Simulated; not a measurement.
# AsF− (sextet): trial inputs and their diagnosis

3 inputs are run for AsF− (sextet) as typed; the log has to tell whether the result can be used and what must change.

Method: the settings change from run to run; program: unnamed code, Gaussian basis.

17 further runs of the same task are left out: 6 that didn't finish, 11 set aside as unsound or not needed. Runs told in other sessions of the task aren't counted.

## Step 1: The geometry

The geometry is a PBE0/def2-TZVPD stationary point (not a proven minimum) of the parent state, kept for this charge and spin. No spin-orbit coupling is included. The filled d shell of As may be among the frozen orbitals whatever the setting's name suggests.

2 atoms, charge -1, spin multiplicity 6.

Atoms are counted from 1 here; the program's logs count them from 0.

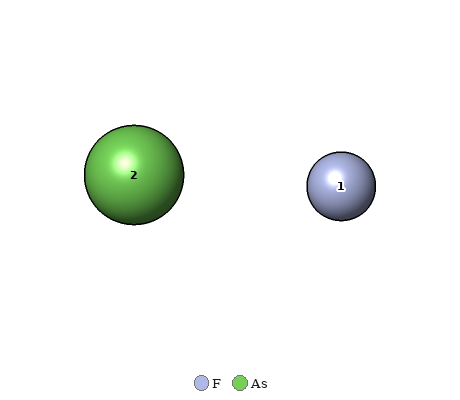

The structure; fluorine light blue, arsenic green; atoms are numbered from 1 in the order of the file.

Geometry (Å):

```xyz
2
AsF
F     0.00000    0.00000    0.00000
As    0.00000    0.00000    2.22740
```

## Step 2: Input 1

Contents of in.yaml:

```yaml
crystal:
  periodic: [false, false, false]
  atoms:
    - {symbol: F, position_ang: [0.000000, 0.000000, 0.000000]}
    - {symbol: As, position_ang: [0.000000, 0.000000, 2.227400]}
basis:
  gaussian: {orbitals: STO-3G}
total_charge: -1
magnetization: {spin_polarized: false, initial_magnetization: 5}
correlation: {method: bccd_t, electrons: outside_noble_gas}
accuracy: high
scf: {lower_state_search: light}
```

On the command line:

```
dft run in.yaml --threads 1 --pin off --events-out ev --progress --plain --max-ram 2393MiB
```

Log:

```text
Functional definition: HF
  name "HF"
  cite "Fock, Z. Phys. 61, 126 (1930) doi:10.1007/BF01340294"
  parent pbe
  exchange = exact_x
  correlation = 0
283 factors; integrals over basis functions are off by at most 3.3e-8 eV
Error: 24 electrons of one spin do not fit in 23 independent orbitals
```

Wall time 0.09 s (1 thread of Arm Neoverse V2, shared host).

**Diagnosis.** The run was refused. It says: «24 electrons of one spin do not fit in 23 independent orbitals».

## Step 3: Input 2

Contents of in.yaml:

```yaml
crystal:
  periodic: [false, false, false]
  atoms:
    - {symbol: F, position_ang: [0.000000, 0.000000, 0.000000]}
    - {symbol: As, position_ang: [0.000000, 0.000000, 2.227400]}
basis:
  gaussian: {orbitals: aug-cc-pVDZ, point_charges: [{charge: 0.50, position_ang: [2.591, 0.161, 0.410]}]}
total_charge: -1
magnetization: {spin_polarized: false, initial_magnetization: 5}
correlation: {method: sc_nevpt2, electrons: outside_noble_gas, active_space: {window: {electrons: 8, orbitals: 7}}}
accuracy: high
```

The command is unchanged.

Log:

```text
Functional definition: HF
  name "HF"
  cite "Fock, Z. Phys. 61, 126 (1930) doi:10.1007/BF01340294"
  parent pbe
  exchange = exact_x
  correlation = 0
1032 factors; integrals over basis functions are off by at most 4.5e-9 eV
mean field evaluation 1: about -63489.2958 eV, gradient 5.3e1 eV
mean field evaluation 2: about -63489.5519 eV, gradient 5.3e1 eV
mean field evaluation 4: about -63497.7289 eV, gradient 1.6e1 eV
mean field evaluation 8: about -63498.6273 eV, gradient 1.0e0 eV
mean field evaluation 16: about -63498.6350 eV, gradient 1.1e-5 eV
mean field evaluation 32: about -63498.6349 eV, gradient 2.3e-2 eV
mean field evaluation 64: about -63498.5715 eV, gradient 2.0e-1 eV
mean field evaluation 96: about -63498.5755 eV, gradient 1.7e-1 eV
mean field evaluation 128: about -63498.5736 eV, gradient 8.7e-3 eV
mean field evaluation 160: about -63498.5764 eV, gradient 2.6e-1 eV
mean field evaluation 192: about -63498.6292 eV, gradient 2.2e-1 eV
mean field evaluation 224: about -63498.6350 eV, gradient 7.1e-7 eV
mean field -63498.63498468 eV, -2333.5317947664 hartree, gradient 4.4e-8 eV, S^2 8.750000; 12 other end points of the search recorded, 0 dependent functions left out
reference -63498.63498468 eV, -2333.5317947664 hartree; 24, 19 occupied and 35, 40 virtual orbitals, 1032 factors
Error: 8 electrons in 7 orbitals form no window around the highest filled level of the reference
```

It took 7 s on 1 thread of Arm Neoverse V2, shared host.

What is wrong: The run stopped with an error. The active window can't be built from these electrons and orbitals. To mend it, choose counts that fit the spin, the electrons and the basis.

## Step 4: Input 3

Contents of in.yaml:

```yaml
crystal:
  periodic: [false, false, false]
  atoms:
    - {symbol: F, position_ang: [0.000000, 0.000000, 0.000000]}
    - {symbol: As, position_ang: [0.000000, 0.000000, 4.209118]}
basis:
  gaussian: {orbitals: aug-cc-pVDZ}
total_charge: -1
magnetization: {spin_polarized: false, initial_magnetization: 5}
hamiltonian: {xc: {name: B3LYP}}
correlation: {method: ccsd, electrons: valence}
scf: {omitted_lower_state_checks: [cluster_reference]}
```

Launched as before.

Log:

```text
Functional definition: B3LYP
  name "B3LYP"
  cite "Stephens, Devlin, Chabalowski & Frisch, J. Phys. Chem. 98, 11623 (1994) doi:10.1021/j100096a001"
  cite "Becke, Phys. Rev. A 38, 3098 (1988) doi:10.1103/PhysRevA.38.3098"
  cite "Lee, Yang & Parr, Phys. Rev. B 37, 785 (1988) doi:10.1103/PhysRevB.37.785"
  cite "Vosko, Wilk & Nusair, Can. J. Phys. 58, 1200 (1980) doi:10.1139/p80-159"
  parameter a0 = 0.2
  parameter ax = 0.72
  parameter ac = 0.81
  exchange = (1 - a0 - ax)*slater_x + ax*b88_x + a0*exact_x
  correlation = (1 - ac)*vwn_rpa_c + ac*lyp_c
these checks for a lower state are left out or cut short: cluster_reference
635 factors; integrals over basis functions are off by at most 3.5e-4 eV
mean field evaluation 1: about -63470.8396 eV, gradient 1.0e2 eV
mean field evaluation 2: about -63470.8397 eV, gradient 1.0e2 eV
mean field evaluation 4: about -63509.7211 eV, gradient 1.2e2 eV
mean field evaluation 8: about -63551.8216 eV, gradient 1.1e1 eV
mean field evaluation 16: about -63552.1679 eV, gradient 2.8e-2 eV
mean field evaluation 32: about -63552.1679 eV, gradient 7.9e-6 eV
mean field evaluation 64: about -63551.8195 eV, gradient 1.4e-1 eV
mean field evaluation 96: about -63552.1638 eV, gradient 1.7e-1 eV
mean field evaluation 128: about -63552.1650 eV, gradient 2.3e-1 eV
mean field evaluation 160: about -63535.6068 eV, gradient 6.8e1 eV
mean field evaluation 192: about -63545.9442 eV, gradient 1.1e1 eV
mean field evaluation 224: about -63552.1420 eV, gradient 4.2e-1 eV
mean field -63552.16788991 eV, -2335.4990927476 hartree, gradient 5.0e-9 eV, S^2 8.750000; 16 other end points of the search recorded, 0 dependent functions left out
10 core orbitals not correlated: weight in the atoms' cores, before any rotation towards them, 1.000 or more for the frozen orbitals, at most 0.000 for the correlated occupied ones
reference -63496.49322292 eV, -2333.4530864734 hartree; 14, 9 occupied and 35, 40 virtual orbitals, 635 factors
second order -6.77593864 eV of doubles, -0.32033627 eV of singles
cycle   1  -7.50183381 eV  change   -4.1e-1 eV  update   6.0e-2
cycle   2  -7.66925811 eV  change   -1.7e-1 eV  update   1.8e-2
cycle   3  -7.69473144 eV  change   -2.5e-2 eV  update   8.9e-3
cycle   4  -7.69591938 eV  change   -1.2e-3 eV  update   5.3e-3
cycle   5  -7.69689499 eV  change   -9.8e-4 eV  update   3.4e-3
cycle   6  -7.69679049 eV  change    1.0e-4 eV  update   2.0e-3
cycle   7  -7.69656426 eV  change    2.3e-4 eV  update   8.6e-4
cycle   8  -7.69670586 eV  change   -1.4e-4 eV  update   3.6e-4
cycle   9  -7.69651905 eV  change    1.9e-4 eV  update   1.5e-4
cycle  10  -7.69647754 eV  change    4.2e-5 eV  update   6.9e-5
cycle  11  -7.69649030 eV  change   -1.3e-5 eV  update   4.7e-5
cycle  12  -7.69648668 eV  change    3.6e-6 eV  update   3.5e-5
cycle  13  -7.69650142 eV  change   -1.5e-5 eV  update   2.1e-5
Total energy: -63504.18972434 eV, -2333.7359276838 hartree
Checks for a lower state left out: cluster_reference
```

It took 29 s on 1 thread of Arm Neoverse V2, shared host.

Diagnosis: The run converged, which proves nothing about the input. The coordinates are scaled by the bohr-ångström factor. The shortest distance is 4.21 Å, against 2.23 Å in the geometry of step 1. Its energy belongs to another geometry. To mend it, restore the coordinates in ångström.

## Step 5: How the runs ended

| input | level | ended | cause | time |
| --- | --- | --- | --- | --- |
| 1 | BCCD(T) on ROHF/STO-3G | refused | 24 electrons of one spin do not fit in 23 independent orbitals | 0.09 s |
| 2 | NEVPT2(8,7)/aug-cc-pVDZ | stopped by an error | the active window can't be built from these electrons and orbitals | 7 s |
| 3 | CCSD/aug-cc-pVDZ | converged | the coordinates are scaled by the bohr-ångström factor | 29 s |

1 refused, 1 stopped by an error, 1 converged. The input that converges on a wrong geometry or spin is the dangerous one: no error points at it, so geometry and ⟨S²⟩ have to be checked.
